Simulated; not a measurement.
# The band structure of KZnF₃

KZnF₃ in the cubic space group Pm3̄m; a = 4.050 Å. The bands below were calculated with the PBE functional (a plane-wave cutoff of 420 eV and 6 × 6 × 6 k-points). Dots are the computed points. Zero is the top of the valence band.

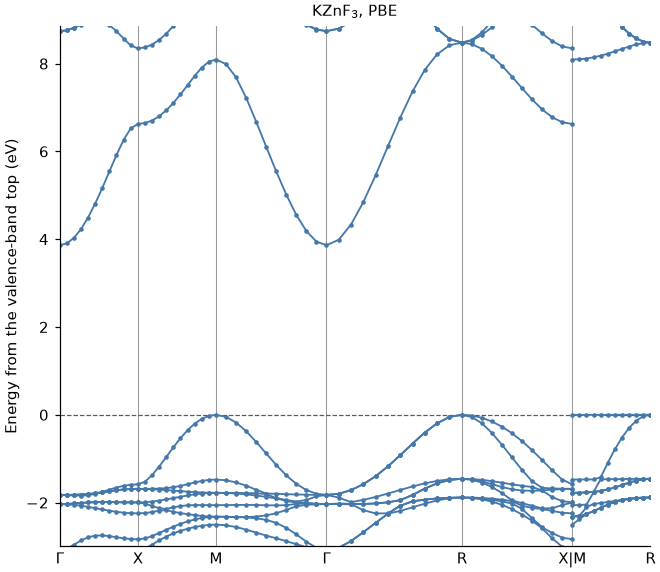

## Questions

1. Where on the path is the highest filled state?
2. Where does the lowest empty state lie?
3. Is the gap on this path direct, and how large is it?

## Answers

1. At R. Another maximum, at M, lies only 1 meV lower.
2. At Γ.
3. Indirect, 3.86 eV; the smallest vertical gap is 5.69 eV.

PBE as a rule gives too small a gap, so the measured one is probably larger.

Run time: 2.9 s on 2 threads of Arm Neoverse V2, shared host (SCF and bands, PBE, KZnF3, 5 atoms, k-mesh 6×6×6, cutoff 420 eV).
